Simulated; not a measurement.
# C16H17AgN2S: one molecule under many settings

How do the results and run time of C16H17AgN2S respond when the settings are drawn wide?

The runs use an electronic-structure code, Gaussian basis; the settings change from run to run.

1 further run of the same task is left out (set aside as unsound or not needed).

## 1. The geometry

The structure was relaxed beforehand with r2SCAN-D4/def2-SVP. Ag takes a core potential in def2 sets; no spin-orbit term is included.

SMILES `[Ag][S]CCCCc1ccc(/N=N/c2ccccc2)cc1`, 37 atoms, charge 0, spin multiplicity 1.

Atoms are counted from 1 here; the program's logs count them from 0.

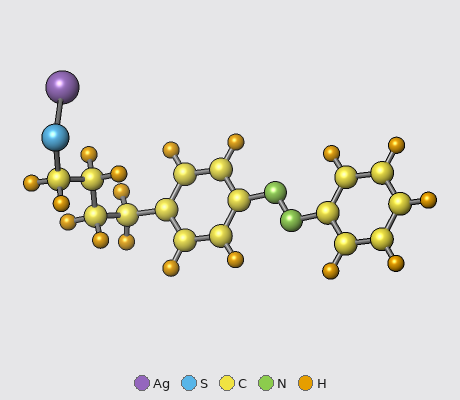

The geometry (silver purple, sulfur blue, carbon yellow, nitrogen green, hydrogen amber).

## 2. HF/def2-SVPD

Set apart from the defaults: atoms shaken by 0.08 Å, density fitting with def2-universal-jkfit.

File in.yaml:

```yaml
crystal:
  periodic: [false, false, false]
  atoms:
    - {symbol: Ag, position_ang: [5.557346, 2.821693, 2.056342]}
    - {symbol: S, position_ang: [5.456562, 2.955239, -0.142712]}
    - {symbol: C, position_ang: [5.476215, 0.991632, -0.617635]}
    - {symbol: C, position_ang: [4.348012, 0.190057, 0.035256]}
    - {symbol: C, position_ang: [4.135592, -1.186898, -0.363422]}
    - {symbol: C, position_ang: [3.222264, -2.086352, 0.509328]}
    - {symbol: C, position_ang: [1.779034, -1.560155, 0.564964]}
    - {symbol: C, position_ang: [1.305992, -0.680410, 1.613504]}
    - {symbol: C, position_ang: [0.039319, -0.334072, 1.576598]}
    - {symbol: C, position_ang: [-0.716811, -0.356334, 0.337605]}
    - {symbol: N, position_ang: [-2.130782, 0.190608, 0.373206]}
    - {symbol: N, position_ang: [-2.855742, -0.237675, -0.501321]}
    - {symbol: C, position_ang: [-4.029497, 0.386640, -0.200057]}
    - {symbol: C, position_ang: [-5.018689, 0.156036, -1.482106]}
    - {symbol: C, position_ang: [-6.244387, 0.945203, -1.508142]}
    - {symbol: C, position_ang: [-6.800458, 1.491835, -0.530024]}
    - {symbol: C, position_ang: [-5.923923, 1.600413, 0.649981]}
    - {symbol: C, position_ang: [-4.734649, 1.212015, 0.748998]}
    - {symbol: C, position_ang: [-0.373921, -1.043386, -0.628563]}
    - {symbol: C, position_ang: [0.902466, -1.688128, -0.573443]}
    - {symbol: H, position_ang: [5.101628, 1.035521, -1.589016]}
    - {symbol: H, position_ang: [6.260404, 0.681017, -0.485885]}
    - {symbol: H, position_ang: [3.417409, 0.867660, 0.116388]}
    - {symbol: H, position_ang: [4.618345, 0.285574, 1.305458]}
    - {symbol: H, position_ang: [5.065171, -1.674926, -0.457282]}
    - {symbol: H, position_ang: [3.806880, -1.318039, -1.496051]}
    - {symbol: H, position_ang: [3.231510, -3.062732, 0.009156]}
    - {symbol: H, position_ang: [3.624875, -2.157971, 1.437152]}
    - {symbol: H, position_ang: [1.866596, -0.665908, 2.375345]}
    - {symbol: H, position_ang: [-0.373527, 0.217582, 2.226622]}
    - {symbol: H, position_ang: [-4.513105, -0.332589, -2.370965]}
    - {symbol: H, position_ang: [-6.874399, 0.825126, -2.533651]}
    - {symbol: H, position_ang: [-7.677594, 1.944487, -0.247391]}
    - {symbol: H, position_ang: [-6.240638, 2.253473, 1.529252]}
    - {symbol: H, position_ang: [-4.019952, 1.401467, 1.557278]}
    - {symbol: H, position_ang: [-0.968392, -1.189536, -1.400294]}
    - {symbol: H, position_ang: [1.363005, -2.250960, -1.572150]}
basis:
  gaussian: {orbitals: def2-SVPD, fitting: {mean_field: def2-universal-jkfit}}
hamiltonian: {xc: {name: HF}}
scf: {omitted_lower_state_checks: [starts]}
output: {forces: true}
```

Launch:

```bash
dft run in.yaml --threads 2 --pin off --events-out ev --progress --plain --max-ram 32768MiB --backend cuda --devices 0, --max-vram 18GiB
```

The log of the run:

```text
Functional definition: HF
  name "HF"
  cite "Fock, Z. Phys. 61, 126 (1930) doi:10.1007/BF01340294"
  parent pbe
  exchange = exact_x
  correlation = 0
these checks for a lower state are left out or cut short: starts
2043 factors; integrals over basis functions are off by at most 2.6e-1 eV
mean field evaluation 1: about -34472.2607 eV, gradient 5.9e1 eV
mean field evaluation 2: about -34481.1731 eV, gradient 2.7e1 eV
mean field evaluation 4: about -34483.1340 eV, gradient 3.0e0 eV
mean field evaluation 8: about -34483.1765 eV, gradient 1.4e-3 eV
mean field -34483.17651811 eV, -1267.2333635042 hartree, gradient 1.3e-5 eV, S^2 0.000000; 0 other end points of the search recorded, 0 dependent functions left out
the calculation of the forces begins
reference -34483.17651811 eV, -1267.2333635042 hartree; 81, 81 occupied and 476, 476 virtual orbitals, 2043 factors
Total energy: -34483.17651811 eV, -1267.2333635042 hartree
Atom 0 at     5.557346     2.821693     2.056342 Å, force     0.165345    -0.042335     3.037018 eV/Å
Atom 1 at     5.456562     2.955239    -0.142712 Å, force     0.005429    -2.309521    -3.286486 eV/Å
Atom 2 at     5.476215     0.991632    -0.617635 Å, force   -17.206266     7.988196    -1.138805 eV/Å
Atom 3 at     4.348012     0.190057     0.035256 Å, force    -0.292740     4.881328     6.287638 eV/Å
Atom 4 at     4.135592    -1.186898    -0.363422 Å, force    -1.498622    -2.420725    -3.242374 eV/Å
Atom 5 at     3.222264    -2.086352     0.509328 Å, force    -1.942378     0.881586    -3.763931 eV/Å
Atom 6 at     1.779034    -1.560155     0.564964 Å, force    -1.596660     1.099750    -2.945227 eV/Å
Atom 7 at     1.305992    -0.680410     1.613504 Å, force    -1.551396    -4.445101    -6.420645 eV/Å
Atom 8 at     0.039319    -0.334072     1.576598 Å, force    -0.497366    -0.181382    -6.585998 eV/Å
Atom 9 at    -0.716811    -0.356334     0.337605 Å, force    -5.062075     4.356023     8.816819 eV/Å
Atom 10 at    -2.130782     0.190608     0.373206 Å, force     5.595782    -1.400578     0.987649 eV/Å
Atom 11 at    -2.855742    -0.237675    -0.501321 Å, force     0.479164     1.570261     3.046599 eV/Å
Atom 12 at    -4.029497     0.386640    -0.200057 Å, force   -10.853019    -0.903158    -9.663211 eV/Å
Atom 13 at    -5.018689     0.156036    -1.482106 Å, force     3.871737     2.675928     4.214693 eV/Å
Atom 14 at    -6.244387     0.945203    -1.508142 Å, force     1.379119    -6.505350   -10.898869 eV/Å
Atom 15 at    -6.800458     1.491835    -0.530024 Å, force     1.723838     2.883640     9.803205 eV/Å
Atom 16 at    -5.923923     1.600413     0.649981 Å, force    -7.917986     4.157135     0.410977 eV/Å
Atom 17 at    -4.734649     1.212015     0.748998 Å, force    11.326642    -4.222960     1.149730 eV/Å
Atom 18 at    -0.373921    -1.043386    -0.628563 Å, force     7.167684    -5.311984    -4.073772 eV/Å
Atom 19 at     0.902466    -1.688128    -0.573443 Å, force     3.446922    -1.309254    -0.938477 eV/Å
Atom 20 at     5.101628     1.035521    -1.589016 Å, force     0.627081     0.211308    -2.246666 eV/Å
Atom 21 at     6.260404     0.681017    -0.485885 Å, force    15.884174    -6.238990     2.298883 eV/Å
Atom 22 at     3.417409     0.867660     0.116388 Å, force     1.336003    -1.475586    -0.945532 eV/Å
Atom 23 at     4.618345     0.285574     1.305458 Å, force    -0.630077    -1.057248    -3.323471 eV/Å
Atom 24 at     5.065171    -1.674926    -0.457282 Å, force     1.553479    -0.737792     0.457671 eV/Å
Atom 25 at     3.806880    -1.318039    -1.496051 Å, force     0.122069     0.890607     2.311997 eV/Å
Atom 26 at     3.231510    -3.062732     0.009156 Å, force    -0.086922     0.100626     0.487499 eV/Å
Atom 27 at     3.624875    -2.157971     1.437152 Å, force     1.222187    -0.396308     3.118772 eV/Å
Atom 28 at     1.866596    -0.665908     2.375345 Å, force     4.199712     0.933516     6.416694 eV/Å
Atom 29 at    -0.373527     0.217582     2.226622 Å, force    -3.055689     4.017961     5.821776 eV/Å
Atom 30 at    -4.513105    -0.332589    -2.370965 Å, force    -1.360759     0.626459     1.235053 eV/Å
Atom 31 at    -6.874399     0.825126    -2.533651 Å, force     1.699864     0.448896     2.533077 eV/Å
Atom 32 at    -7.677594     1.944487    -0.247391 Å, force    -2.636218     0.874181    -1.202889 eV/Å
Atom 33 at    -6.240638     2.253473     1.529252 Å, force    -0.122656    -1.121966    -1.481859 eV/Å
Atom 34 at    -4.019952     1.401467     1.557278 Å, force    -1.176075     0.592188     0.469235 eV/Å
Atom 35 at    -0.968392    -1.189536    -1.400294 Å, force    -2.590744    -0.587368    -3.897634 eV/Å
Atom 36 at     1.363005    -2.250960    -1.572150 Å, force    -1.728582     1.478014     3.150861 eV/Å
Dipole moment:     0.300865    -0.338362     1.054524 e Å
Checks for a lower state left out: starts
```

It took 6.5 s on 1 × H100 (card shared with other runs) with 2 threads of AMD EPYC 7R13, shared host.

Largest force 19.004 eV/Å, dipole 5.51 D.

[end of part 1 of 2]
